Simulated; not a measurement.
**Molecular dynamics, with input and output: BSiH₃BrF (part 1 of 3)**

System: BSiH₃BrF.
Method: UKS r2SCAN-d4/def2-SVP.

The geometry comes from this level: PBE0-D4/def2-TZVP. Figures and captions count atoms from 1; the log counts them from 0 in places.

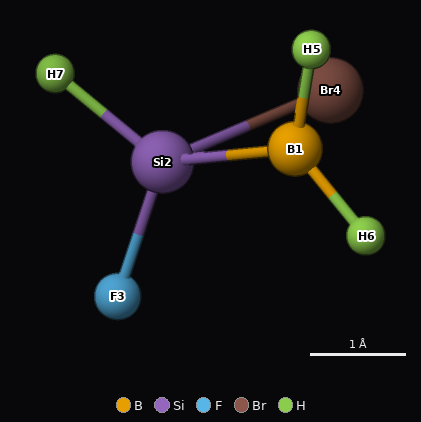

**Figure 1.** The input geometry (ball-and-stick view, seen at a tilt; atoms are numbered from 1 in the order of the input).

## Input
```yaml
crystal:
  periodic: [false, false, false]
  atoms:
    - {symbol: B, position_ang: [-0.191983, 0.793005, 0.791053]}
    - {symbol: Si, position_ang: [0.484821, -0.343885, -0.642668]}
    - {symbol: F, position_ang: [0.277733, 0.053488, -2.169580]}
    - {symbol: Br, position_ang: [-1.300794, -1.521816, 0.104998]}
    - {symbol: H, position_ang: [0.170005, 0.587708, 1.908654]}
    - {symbol: H, position_ang: [-1.052326, 1.583190, 0.554062]}
    - {symbol: H, position_ang: [1.673844, -1.219790, -0.592217]}
basis:
  gaussian: {orbitals: def2-SVP}
magnetization: {spin_polarized: true, initial_magnetization: 0}
hamiltonian: {xc: {name: r2SCAN}, dispersion: d4}
md: {timestep: 0.5 fs, n_steps: 50, ensemble: nvt_langevin, temperature: 1500, initial_velocities: maxwell_boltzmann, friction: 0.01, seed: 869}
```

Machine: 2 threads of Arm Neoverse V1, 23 GiB of memory available, shared host.

Launched with:
```bash
dft run in.yaml --threads 2 --pin off --events-out ev --progress --plain --max-ram 4352MiB
```

## The program's output
```
Functional definition: r2SCAN
  name "r2SCAN"
  cite "Furness, Kaplan, Ning, Perdew & Sun, J. Phys. Chem. Lett. 11, 8208 (2020) doi:10.1021/acs.jpclett.0c02405"
  cite "Furness, Kaplan, Ning, Perdew & Sun, J. Phys. Chem. Lett. 11, 9248 (2020) doi:10.1021/acs.jpclett.0c03077"
  parent r2scan
  parameter k0 = 0.174
  parameter k1 = 0.065
  parameter a1 = 4.9479
  exchange = r2scan_x(k0 = k0, k1 = k1, a1 = a1)
  correlation = r2scan_c
1017 factors; their error is unknown
mean field evaluation 1: about -81347.9469 eV, gradient 2.6e1 eV
mean field evaluation 2: about -81344.4026 eV, gradient 4.1e1 eV
mean field evaluation 4: about -81351.4509 eV, gradient 2.7e0 eV
mean field evaluation 8: about -81351.4924 eV, gradient 4.5e-2 eV
mean field evaluation 16: about -81351.3951 eV, gradient 3.5e-5 eV
mean field -81351.39509725 eV, -2989.6086278678 hartree, gradient 3.5e-5 eV, S^2 0.000000; 0 other end points of the search recorded, 0 dependent functions left out
the calculation of the forces begins
reference -81351.39510712 eV, -2989.6086282307 hartree; 33, 33 occupied and 60, 60 virtual orbitals, 1017 factors
md step     0: t =     0.00 fs  T =  1285.7 K  F+E_penalty+E_count = -81351.43063225 eV  E_kin = 1.163340 eV  (30 SCF iters)
these checks for a lower state are left out or cut short: starts, cluster_reference, orbital_swaps, neighbouring_geometries, increment
1017 factors; their error is unknown
mean field -81351.36071368 eV, -2989.6073642950 hartree, gradient 8.6e-6 eV, S^2 0.000000; 0 other end points of the search recorded, 0 dependent functions left out
the calculation of the forces begins
reference -81351.36072356 eV, -2989.6073646582 hartree; 33, 33 occupied and 60, 60 virtual orbitals, 1017 factors
md step     1: t =     0.50 fs  T =  1347.1 K  F+E_penalty+E_count = -81351.39629789 eV  E_kin = 1.218874 eV  (33 SCF iters, 3 dispersion substeps)
[... from here on the SCF iterations and repeated set-up lines of each step are left out, up to the last step ...]
md step     2: t =     1.00 fs  T =  1362.4 K  F+E_penalty+E_count = -81351.33413941 eV  E_kin = 1.232748 eV  (33 SCF iters, 3 dispersion substeps)
md step     3: t =     1.50 fs  T =  1298.9 K  F+E_penalty+E_count = -81351.25371259 eV  E_kin = 1.175284 eV  (33 SCF iters, 3 dispersion substeps)
md step     4: t =     2.00 fs  T =  1188.8 K  F+E_penalty+E_count = -81351.17168964 eV  E_kin = 1.075682 eV  (33 SCF iters, 3 dispersion substeps)
md step     5: t =     2.50 fs  T =  1217.3 K  F+E_penalty+E_count = -81351.10973815 eV  E_kin = 1.101426 eV  (33 SCF iters, 3 dispersion substeps)
md step     6: t =     3.00 fs  T =  1184.3 K  F+E_penalty+E_count = -81351.07451493 eV  E_kin = 1.071538 eV  (33 SCF iters, 3 dispersion substeps)
md step     7: t =     3.50 fs  T =  1239.7 K  F+E_penalty+E_count = -81351.06654535 eV  E_kin = 1.121677 eV  (33 SCF iters, 3 dispersion substeps)
md step     8: t =     4.00 fs  T =  1207.8 K  F+E_penalty+E_count = -81351.08073719 eV  E_kin = 1.092818 eV  (33 SCF iters, 3 dispersion substeps)
md step     9: t =     4.50 fs  T =  1289.3 K  F+E_penalty+E_count = -81351.10143541 eV  E_kin = 1.166570 eV  (33 SCF iters, 3 dispersion substeps)
md step    10: t =     5.00 fs  T =  1230.6 K  F+E_penalty+E_count = -81351.10954102 eV  E_kin = 1.113474 eV  (33 SCF iters, 3 dispersion substeps)
md step    11: t =     5.50 fs  T =  1208.5 K  F+E_penalty+E_count = -81351.09653596 eV  E_kin = 1.093458 eV  (33 SCF iters, 3 dispersion substeps)
md step    12: t =     6.00 fs  T =  1182.3 K  F+E_penalty+E_count = -81351.06401535 eV  E_kin = 1.069795 eV  (34 SCF iters, 3 dispersion substeps)
md step    13: t =     6.50 fs  T =  1133.3 K  F+E_penalty+E_count = -81351.01432099 eV  E_kin = 1.025428 eV  (34 SCF iters, 3 dispersion substeps)
md step    14: t =     7.00 fs  T =  1080.3 K  F+E_penalty+E_count = -81350.95544620 eV  E_kin = 0.977466 eV  (33 SCF iters, 3 dispersion substeps)
md step    15: t =     7.50 fs  T =   997.3 K  F+E_penalty+E_count = -81350.89712794 eV  E_kin = 0.902387 eV  (33 SCF iters, 3 dispersion substeps)
md step    16: t =     8.00 fs  T =   924.7 K  F+E_penalty+E_count = -81350.84480053 eV  E_kin = 0.836664 eV  (33 SCF iters, 3 dispersion substeps)
md step    17: t =     8.50 fs  T =   901.6 K  F+E_penalty+E_count = -81350.80502845 eV  E_kin = 0.815798 eV  (33 SCF iters, 3 dispersion substeps)
md step    18: t =     9.00 fs  T =   899.3 K  F+E_penalty+E_count = -81350.77996331 eV  E_kin = 0.813714 eV  (32 SCF iters, 3 dispersion substeps)
md step    19: t =     9.50 fs  T =   973.4 K  F+E_penalty+E_count = -81350.78061250 eV  E_kin = 0.880726 eV  (33 SCF iters, 3 dispersion substeps)
md step    20: t =    10.00 fs  T =   999.2 K  F+E_penalty+E_count = -81350.81507577 eV  E_kin = 0.904141 eV  (33 SCF iters, 3 dispersion substeps)
md step    21: t =    10.50 fs  T =  1159.0 K  F+E_penalty+E_count = -81350.87477890 eV  E_kin = 1.048665 eV  (33 SCF iters, 3 dispersion substeps)
md step    22: t =    11.00 fs  T =  1283.0 K  F+E_penalty+E_count = -81350.94194361 eV  E_kin = 1.160919 eV  (33 SCF iters, 3 dispersion substeps)
md step    23: t =    11.50 fs  T =  1443.4 K  F+E_penalty+E_count = -81351.00531142 eV  E_kin = 1.306047 eV  (33 SCF iters, 3 dispersion substeps)
md step    24: t =    12.00 fs  T =  1368.3 K  F+E_penalty+E_count = -81351.05427283 eV  E_kin = 1.238050 eV  (33 SCF iters, 3 dispersion substeps)
md step    25: t =    12.50 fs  T =  1331.5 K  F+E_penalty+E_count = -81351.07715132 eV  E_kin = 1.204725 eV  (33 SCF iters, 3 dispersion substeps)
md step    26: t =    13.00 fs  T =  1348.8 K  F+E_penalty+E_count = -81351.07175575 eV  E_kin = 1.220428 eV  (33 SCF iters, 3 dispersion substeps)
md step    27: t =    13.50 fs  T =  1345.5 K  F+E_penalty+E_count = -81351.04770006 eV  E_kin = 1.217451 eV  (32 SCF iters, 3 dispersion substeps)
md step    28: t =    14.00 fs  T =  1453.7 K  F+E_penalty+E_count = -81351.01501927 eV  E_kin = 1.315334 eV  (33 SCF iters, 3 dispersion substeps)
md step    29: t =    14.50 fs  T =  1363.3 K  F+E_penalty+E_count = -81350.97764819 eV  E_kin = 1.233507 eV  (32 SCF iters, 3 dispersion substeps)
md step    30: t =    15.00 fs  T =  1377.7 K  F+E_penalty+E_count = -81350.93942281 eV  E_kin = 1.246564 eV  (33 SCF iters, 3 dispersion substeps)
md step    31: t =    15.50 fs  T =  1290.1 K  F+E_penalty+E_count = -81350.90467005 eV  E_kin = 1.167325 eV  (32 SCF iters, 3 dispersion substeps)
md step    32: t =    16.00 fs  T =  1263.7 K  F+E_penalty+E_count = -81350.87646978 eV  E_kin = 1.143395 eV  (32 SCF iters, 3 dispersion substeps)
md step    33: t =    16.50 fs  T =  1185.9 K  F+E_penalty+E_count = -81350.85217709 eV  E_kin = 1.073012 eV  (33 SCF iters, 3 dispersion substeps)
md step    34: t =    17.00 fs  T =  1192.8 K  F+E_penalty+E_count = -81350.83413761 eV  E_kin = 1.079287 eV  (34 SCF iters, 3 dispersion substeps)
md step    35: t =    17.50 fs  T =  1086.2 K  F+E_penalty+E_count = -81350.81683267 eV  E_kin = 0.982786 eV  (34 SCF iters, 3 dispersion substeps)
md step    36: t =    18.00 fs  T =  1087.6 K  F+E_penalty+E_count = -81350.80142020 eV  E_kin = 0.984089 eV  (34 SCF iters, 3 dispersion substeps)
md step    37: t =    18.50 fs  T =  1196.3 K  F+E_penalty+E_count = -81350.78964549 eV  E_kin = 1.082446 eV  (34 SCF iters, 3 dispersion substeps)
md step    38: t =    19.00 fs  T =  1098.6 K  F+E_penalty+E_count = -81350.78226527 eV  E_kin = 0.994011 eV  (30 SCF iters, 3 dispersion substeps)
md step    39: t =    19.50 fs  T =  1072.7 K  F+E_penalty+E_count = -81350.78298798 eV  E_kin = 0.970587 eV  (34 SCF iters, 3 dispersion substeps)
md step    40: t =    20.00 fs  T =  1058.5 K  F+E_penalty+E_count = -81350.78842268 eV  E_kin = 0.957748 eV  (34 SCF iters, 3 dispersion substeps)
md step    41: t =    20.50 fs  T =  1063.0 K  F+E_penalty+E_count = -81350.79693569 eV  E_kin = 0.961842 eV  (34 SCF iters, 3 dispersion substeps)
md step    42: t =    21.00 fs  T =  1047.0 K  F+E_penalty+E_count = -81350.80728828 eV  E_kin = 0.947324 eV  (33 SCF iters, 3 dispersion substeps)
md step    43: t =    21.50 fs  T =  1011.9 K  F+E_penalty+E_count = -81350.81472924 eV  E_kin = 0.915608 eV  (33 SCF iters, 3 dispersion substeps)
md step    44: t =    22.00 fs  T =  1094.1 K  F+E_penalty+E_count = -81350.81872724 eV  E_kin = 0.989997 eV  (32 SCF iters, 3 dispersion substeps)
md step    45: t =    22.50 fs  T =   959.9 K  F+E_penalty+E_count = -81350.82075824 eV  E_kin = 0.868577 eV  (33 SCF iters, 3 dispersion substeps)
md step    46: t =    23.00 fs  T =   919.1 K  F+E_penalty+E_count = -81350.82440344 eV  E_kin = 0.831616 eV  (34 SCF iters, 3 dispersion substeps)
md step    47: t =    23.50 fs  T =   894.2 K  F+E_penalty+E_count = -81350.83460750 eV  E_kin = 0.809075 eV  (34 SCF iters, 3 dispersion substeps)
md step    48: t =    24.00 fs  T =   908.2 K  F+E_penalty+E_count = -81350.85138575 eV  E_kin = 0.821729 eV  (34 SCF iters, 3 dispersion substeps)
md step    49: t =    24.50 fs  T =   933.5 K  F+E_penalty+E_count = -81350.87086451 eV  E_kin = 0.844627 eV  (34 SCF iters, 3 dispersion substeps)
these checks for a lower state are left out or cut short: starts, cluster_reference, orbital_swaps, neighbouring_geometries, increment
1017 factors; their error is unknown
mean field -81350.85629838 eV, -2989.5888273745 hartree, gradient 8.8e-6 eV, S^2 0.000000; 0 other end points of the search recorded, 0 dependent functions left out
the calculation of the forces begins
reference -81350.85630809 eV, -2989.5888277314 hartree; 33, 33 occupied and 60, 60 virtual orbitals, 1017 factors
1017 factors; their error is unknown
mean field evaluation 416: about -81350.8563 eV, gradient 1.7e-3 eV
mean field -81350.85629838 eV, -2989.5888273745 hartree, gradient 8.8e-6 eV, S^2 0.000000; 1 other end points of the search recorded, 0 dependent functions left out
the calculation of the forces begins
reference -81350.85630809 eV, -2989.5888277314 hartree; 33, 33 occupied and 60, 60 virtual orbitals, 1017 factors
md step    50: t =    25.00 fs  T =  1033.7 K  F+E_penalty+E_count = -81350.89206496 eV  E_kin = 0.935356 eV  (31 SCF iters, 3 dispersion substeps)
```

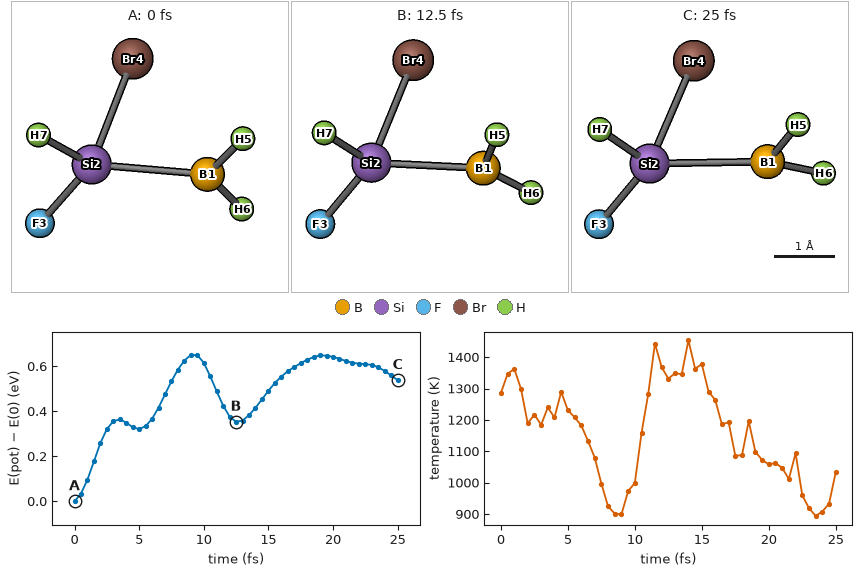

**Figure 2.** Frames of the molecular dynamics (ball-and-stick, seen at a tilt) above the curves, on which the letters mark them. The trajectory kept here has 51 frames over 25 fs. The temperature starts at 1286 K, ranges from 894 to 1454 K and averages 1139 K over the second half. The potential energy ends 0.539 eV above its first value. After an unweighted best fit of the last frame on the first, the root-mean-square displacement is 0.21 Å, and H6 has moved furthest (0.38 Å).

```
Total energy: -81350.89207467 eV, -2989.5901421289 hartree
Atom 0 at    -0.278639     0.680776     0.777656 Å, force     1.973200    -1.213876     0.932654 eV/Å
Atom 1 at     0.419491    -0.263727    -0.822525 Å, force    -1.936726     2.443460     0.267584 eV/Å
Atom 2 at    -0.091501     0.190818    -2.301998 Å, force     0.326063    -0.302679     0.076480 eV/Å
Atom 3 at    -1.214389    -1.415995     0.206090 Å, force    -0.720258    -0.836124     0.304983 eV/Å
Atom 4 at     0.384810     0.403077     1.790831 Å, force     0.124551    -0.239573    -0.649324 eV/Å
Atom 5 at    -1.141808     1.302442     1.246890 Å, force    -1.151441     1.007385    -0.718572 eV/Å
Atom 6 at     1.496715    -1.161247    -0.931788 Å, force     1.384612    -0.858594    -0.213806 eV/Å
Dipole moment:     0.281799    -0.162376    -0.019740 e Å
```

## Trajectory as extended XYZ (Å, eV, eV/Å), 51 frames, from step=0 to step=50
```
7
Properties=species:S:1:pos:R:3:forces:R:3 step=0 time_fs=0.0 energy=-81351.43063 temperature=1285.7
B    -0.1920    0.7930    0.7911    0.1240  -0.1232  -0.2030
Si    0.4848   -0.3439   -0.6427    0.2423  -0.0987   0.9871
F     0.2777    0.0535   -2.1696   -0.1631   0.2746  -1.0673
Br   -1.3008   -1.5218    0.1050   -0.1830  -0.1413   0.0509
H     0.1700    0.5877    1.9087    0.0888  -0.0409   0.2878
H    -1.0523    1.5832    0.5541   -0.2116   0.2087  -0.0578
H     1.6738   -1.2198   -0.5922    0.1026  -0.0792   0.0023
7
Properties=species:S:1:pos:R:3:forces:R:3 step=1 time_fs=0.5 energy=-81351.39630 temperature=1347.1
B    -0.1949    0.7875    0.7889    0.3784  -0.3863  -0.6644
Si    0.4819   -0.3421   -0.6470    0.4366  -0.2283   1.1227
F     0.2739    0.0542   -2.1687   -0.1925   0.3072  -1.2835
Br   -1.2991   -1.5212    0.1071   -0.2053  -0.1607   0.0686
H     0.2004    0.5708    1.8682    0.2315  -0.1210   0.8843
H    -1.0431    1.5637    0.5659   -0.6045   0.5627  -0.1232
H     1.6795   -1.2232   -0.5955   -0.0442   0.0265  -0.0044
7
Properties=species:S:1:pos:R:3:forces:R:3 step=2 time_fs=1.0 energy=-81351.33414 temperature=1362.4
B    -0.1978    0.7818    0.7862    0.6122  -0.6460  -1.0943
Si    0.4786   -0.3405   -0.6512    0.6620  -0.3758   1.2552
F     0.2700    0.0555   -2.1675   -0.2187   0.3348  -1.5039
Br   -1.2974   -1.5207    0.1092   -0.2297  -0.1833   0.0868
H     0.2309    0.5528    1.8281    0.4047  -0.2101   1.4527
H    -1.0352    1.5447    0.5777   -1.0088   0.9265  -0.1786
H     1.6875   -1.2275   -0.5963   -0.2217   0.1537  -0.0180
7
Properties=species:S:1:pos:R:3:forces:R:3 step=3 time_fs=1.5 energy=-81351.25371 temperature=1298.9
B    -0.2006    0.7759    0.7834    0.8019  -0.8708  -1.4561
Si    0.4752   -0.3390   -0.6554    0.9226  -0.5485   1.3924
F     0.2661    0.0572   -2.1664   -0.2394   0.3563  -1.7206
Br   -1.2956   -1.5202    0.1114   -0.2540  -0.2062   0.1050
H     0.2623    0.5345    1.7903    0.5792  -0.2924   1.9309
H    -1.0296    1.5273    0.5873   -1.3717   1.2514  -0.2075
H     1.6986   -1.2338   -0.5933   -0.4385   0.3102  -0.0441
```

The run behind this (7 atoms in its input) took 5.1 min of wall time on 2 threads of Arm Neoverse V1. The machine was shared, so the time is rough. The program was a development build.
